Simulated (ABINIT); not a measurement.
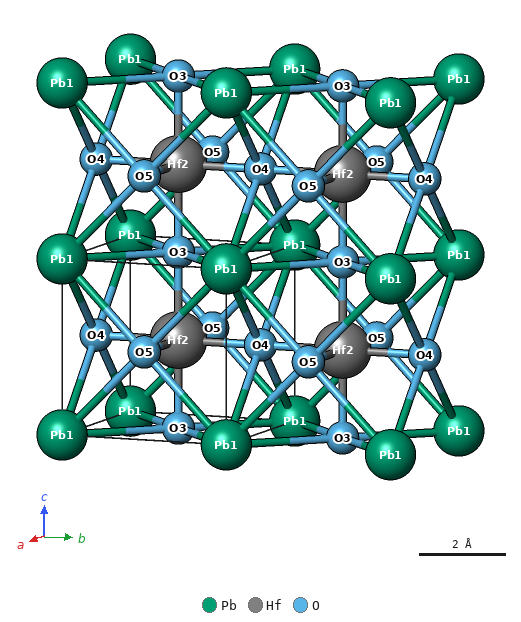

Figure 1. The structure as given in the input (ball-and-stick view of the cell of the calculation, repeated 1 × 2 × 2, seen slightly off an axis; atoms are numbered from 1 in the order of the input).

## HfPbO$_{3}$: effective mass calculation (part 1 of 3)

System: HfPbO$_{3}$ (Pm-3m, 5 atoms in the cell).
Method: Kohn-Sham DFT of a periodic cell, LDA, JTH PAW LDA v2.0 sp, no spin polarisation (ABINIT 10.8.3).

The structure derives from a Materials Project entry.

What the program printed:
```
.Version 10.8.3 of ABINIT
 DATASET    1 : space group Pm -3 m (#221); Bravais cP (primitive cubic)
================================================================================
 Values of the parameters that define the memory need for DATASET  1.
     intxc =       0    ionmov =       0      iscf =      17    lmnmax =      18
     lnmax =       6     mgfft =      32  mpssoang =       3    mqgrid =    3001
     natom =       5  nloc_mem =       2    nspden =       1   nspinor =       1
    nsppol =       1      nsym =      48    n1xccc =       1    ntypat =       3
    occopt =       1   xclevel =       1
       mpw =        1933          nfft =       32768          nkpt =          10
 PAW method is used; the additional fine FFT grid is defined by:
   mgfftf=        45    nfftf =     91125
================================================================================
================================================================================

 DATASET    2 : space group Pm -3 m (#221); Bravais cP (primitive cubic)
================================================================================
 Values of the parameters that define the memory need for DATASET  2.
     intxc =       0    ionmov =       0      iscf =      -2    lmnmax =      18
     lnmax =       6     mgfft =      32  mpssoang =       3    mqgrid =    3001
     natom =       5  nloc_mem =       2    nspden =       1   nspinor =       1
    nsppol =       1      nsym =      48    n1xccc =       1    ntypat =       3
    occopt =       1   xclevel =       1
       mpw =        1912          nfft =       32768          nkpt =           2
 PAW method is used; the additional fine FFT grid is defined by:
   mgfftf=        45    nfftf =     91125
================================================================================
================================================================================

 DATASET    3 : space group Pm -3 m (#221); Bravais cP (primitive cubic)
================================================================================
 Values of the parameters that define the memory need for DATASET  3 (RF).
     intxc =       0      iscf =      -3    lmnmax =      18     lnmax =       6
     mgfft =      32  mpssoang =       3    mqgrid =    3001     natom =       5
  nloc_mem =       2    nspden =       1   nspinor =       1    nsppol =       1
      nsym =      48    n1xccc =       1    ntypat =       3    occopt =       1
   xclevel =       1
      nfft =       32768          nkpt =           2
================================================================================
================================================================================

--------------------------------------------------------------------------------
------------- Echo of variables that govern the present computation ------------
--------------------------------------------------------------------------------
 -outvars: echo values of preprocessed input variables --------
            acell      1.8897261259E+00  1.8897261259E+00  1.8897261259E+00 Bohr
              amu      2.07200000E+02  1.78490000E+02  1.59994000E+01
           diemac      6.00000000E+00
             ecut      1.90000000E+01 Hartree
           getden1          0
           getden2          1
           getden3          1
           getwfk1          0
           getwfk2          0
           getwfk3          2
             iscf1         17
             iscf2         -2
             iscf3         -3
              ixc           7
           jdtset        1    2    3
           kptopt1          1
           kptopt2          0
           kptopt3          0
         kptrlatt        5    0    0      0    5    0      0    0    5
          kptrlen1     3.92636051E+01
          kptrlen2     3.00000000E+01
          kptrlen3     3.00000000E+01
            natom           5
            nband1         17
            nband2         22
            nband3         22
           nbdbuf1          0
           nbdbuf2          2
           nbdbuf3          2
           ndtset           3
            ngfft          32      32      32
          ngfftdg          45      45      45
             nkpt1         10
             nkpt2          2
             nkpt3          2
             nqpt1          0
             nqpt2          0
             nqpt3          1
            nstep1         80
            nstep2        200
            nstep3        200
             nsym          48
           ntypat           3
        optdriver1          0
        optdriver2          0
        optdriver3          1
        pawecutdg      3.80000000E+01 Hartree
           prtden1          1
           prtden2          1
           prtden3          0
        prtebands           0
           prteig           0
            prtwf1          0
            prtwf2          1
            prtwf3          0
           rfelfd1          0
           rfelfd2          0
           rfelfd3          2
            rprim      4.1554810000E+00  0.0000000000E+00  0.0000000000E+00
                       0.0000000000E+00  4.1554810000E+00  0.0000000000E+00
                       0.0000000000E+00  0.0000000000E+00  4.1554810000E+00
           shiftk1     0.00000000E+00  0.00000000E+00  0.00000000E+00
           shiftk2     5.00000000E-01  5.00000000E-01  5.00000000E-01
           shiftk3     5.00000000E-01  5.00000000E-01  5.00000000E-01
          spgroup         221
           tolvrs1     1.00000000E-11
           tolvrs2     0.00000000E+00
           tolvrs3     0.00000000E+00
           tolwfr1     0.00000000E+00
           tolwfr2     1.00000000E-20
           tolwfr3     1.00000000E-20
            typat      1  2  3  3  3
           useylm           1
           xangst      0.0000000000E+00  0.0000000000E+00  0.0000000000E+00
                       2.0777405000E+00  2.0777405000E+00  2.0777405000E+00
                       2.0777405000E+00  2.0777405000E+00  0.0000000000E+00
                       2.0777405000E+00  0.0000000000E+00  2.0777405000E+00
                       0.0000000000E+00  2.0777405000E+00  2.0777405000E+00
            xcart      0.0000000000E+00  0.0000000000E+00  0.0000000000E+00
                       3.9263605057E+00  3.9263605057E+00  3.9263605057E+00
                       3.9263605057E+00  3.9263605057E+00  0.0000000000E+00
                       3.9263605057E+00  0.0000000000E+00  3.9263605057E+00
                       0.0000000000E+00  3.9263605057E+00  3.9263605057E+00
             xred      0.0000000000E+00  0.0000000000E+00  0.0000000000E+00
                       5.0000000000E-01  5.0000000000E-01  5.0000000000E-01
                       5.0000000000E-01  5.0000000000E-01  0.0000000000E+00
                       5.0000000000E-01  0.0000000000E+00  5.0000000000E-01
                       0.0000000000E+00  5.0000000000E-01  5.0000000000E-01
            znucl       82.00000   72.00000    8.00000

================================================================================

 chkinp: Checking input parameters for consistency, jdtset=   1.

 chkinp: Checking input parameters for consistency, jdtset=   2.

 chkinp: Checking input parameters for consistency, jdtset=   3.

================================================================================
== DATASET  1 ==================================================================

--- !DatasetInfo
iteration_state: {dtset: 1, }
dimensions: {natom: 5, nkpt: 10, mband: 17, nsppol: 1, nspinor: 1, nspden: 1, mpw: 1933, }
cutoff_energies: {ecut:  19.0, pawecutdg:  38.0, }
electrons: {nelect:   3.40000000E+01, charge:   0.00000000E+00, occopt:   1.00000000E+00, tsmear:   1.00000000E-02, }
meta: {optdriver: 0, ionmov: 0, optcell: 0, iscf: 17, paral_kgb: 0, }
...

 Exchange-correlation functional for the present dataset will be:
  LDA: Perdew-Wang 92 LSD fit to Ceperley-Alder data - ixc=7
  J.P.Perdew and Y.Wang, PRB 45, 13244 (1992)

 Real(R)+Recip(G) space primitive vectors, cartesian coordinates (Bohr,Bohr^-1):
 R(1)=  7.8527210  0.0000000  0.0000000  G(1)=  0.1273444  0.0000000  0.0000000
 R(2)=  0.0000000  7.8527210  0.0000000  G(2)=  0.0000000  0.1273444  0.0000000
 R(3)=  0.0000000  0.0000000  7.8527210  G(3)=  0.0000000  0.0000000  0.1273444
 Unit cell volume ucvol=  4.8423983E+02 bohr^3
 Angles (23,13,12)=  9.00000000E+01  9.00000000E+01  9.00000000E+01 degrees

 Coarse grid specifications (used for wave-functions):

 getcut: wavevector=  0.0000  0.0000  0.0000  ngfft=  32  32  32
         ecut(hartree)=     19.000   => boxcut(ratio)=   2.07677

 Fine grid specifications (used for densities):

 getcut: wavevector=  0.0000  0.0000  0.0000  ngfft=  45  45  45
         ecut(hartree)=     38.000   => boxcut(ratio)=   2.01918

--- Pseudopotential description ------------------------------------------------
- pspini: atom type   1  psp file is ./Pb.LDA_PW-JTH_sp.xml
 Pseudopotential format is: paw10
 basis_size (lnmax)=  5 (lmn_size= 13), orbitals=   0   0   1   1   2
 Spheres core radius: rc_sph= 2.91365156
 Shapefunction is SIN type: shapef(r)=[sin(pi*r/rshp)/(pi*r/rshp)]**2
 Radius for shape functions =  2.21205640
 Compensation charge density is not taken into account in XC energy/potential

- pspini: atom type   2  psp file is ./Hf.LDA_PW-JTH.xml
 Pseudopotential format is: paw10
 basis_size (lnmax)=  6 (lmn_size= 18), orbitals=   0   0   1   1   2   2
 Spheres core radius: rc_sph= 2.41119446
 Shapefunction is SIN type: shapef(r)=[sin(pi*r/rshp)/(pi*r/rshp)]**2
 Radius for shape functions =  2.41119446
 Compensation charge density is not taken into account in XC energy/potential

- pspini: atom type   3  psp file is ./O.LDA_PW-JTH.xml
 Pseudopotential format is: paw10
 basis_size (lnmax)=  4 (lmn_size=  8), orbitals=   0   0   1   1
 Spheres core radius: rc_sph= 1.41465230
 Shapefunction is SIN type: shapef(r)=[sin(pi*r/rshp)/(pi*r/rshp)]**2
 Radius for shape functions =  1.20231231
 Compensation charge density is not taken into account in XC energy/potential

   4.92577154E+03                                ecore*ucvol(ha*bohr**3)
--------------------------------------------------------------------------------

================================================================================

--- !BeginCycle
iteration_state: {dtset: 1, }
solver: {iscf: 17, nstep: 80, nline: 4, wfoptalg: 10, }
tolerances: {tolvrs: 1.00E-11, }
...

     iter   Etot(hartree)      deltaE(h)  residm     nres2
 ETOT  1  -99.031188892775    -9.903E+01 2.392E+00 3.568E+01
 ETOT  2  -103.76233979960    -4.731E+00 4.055E-01 2.710E+02
 ETOT  3  -103.10553782640     6.568E-01 2.277E-02 9.544E+01
 ETOT  4  -102.99164560355     1.139E-01 1.120E-03 5.996E+01
 ETOT  5  -102.87175500049     1.199E-01 9.668E-04 3.076E+01
 ETOT  6  -102.73861064052     1.331E-01 5.741E-03 2.762E+00
 ETOT  7  -102.73976383784    -1.153E-03 4.695E-04 9.223E-01
 ETOT  8  -102.73875221574     1.012E-03 4.429E-04 5.950E-01
 ETOT  9  -102.73732040252     1.432E-03 5.480E-05 7.153E-02
 ETOT 10  -102.73717775520     1.426E-04 1.320E-05 2.576E-03
 ETOT 11  -102.73718805740    -1.030E-05 6.736E-07 2.234E-03
 ETOT 12  -102.73718254342     5.514E-06 1.090E-07 8.599E-04
 ETOT 13  -102.73718077146     1.772E-06 2.669E-08 1.654E-04
 ETOT 14  -102.73717982205     9.494E-07 5.652E-08 7.797E-05
 ETOT 15  -102.73717997107    -1.490E-07 9.660E-09 4.707E-05
 ETOT 16  -102.73718005682    -8.575E-08 9.465E-10 5.992E-05
 ETOT 17  -102.73718003672     2.010E-08 6.608E-11 5.731E-05
 ETOT 18  -102.73718016108    -1.244E-07 1.124E-09 1.024E-04
 ETOT 19  -102.73717974094     4.201E-07 1.620E-08 1.119E-05
 ETOT 20  -102.73717971096     2.997E-08 3.346E-09 1.971E-07
 ETOT 21  -102.73717971220    -1.237E-09 7.874E-11 9.417E-08
 ETOT 22  -102.73717971153     6.732E-10 4.799E-11 1.102E-09
 ETOT 23  -102.73717971157    -4.334E-11 2.404E-12 1.961E-09
 ETOT 24  -102.73717971156     6.395E-12 6.439E-13 2.856E-11
 ETOT 25  -102.73717971156     6.821E-13 2.038E-14 1.031E-12

 At SCF step   25       nres2   =  1.03E-12 < tolvrs=  1.00E-11 =>converged.

 Cartesian components of stress tensor (hartree/bohr^3)
  sigma(1 1)=  3.81320289E-04  sigma(3 2)=  0.00000000E+00
  sigma(2 2)=  3.81320289E-04  sigma(3 1)=  0.00000000E+00
  sigma(3 3)=  3.81320289E-04  sigma(2 1)=  0.00000000E+00
```

Run time: the ABINIT run behind this (5 atoms in its input) took 2 min of wall time on one thread of AMD EPYC (Zen 3). Launch command: `abinit run.abi > log 2>&1`. The host was shared with other jobs.
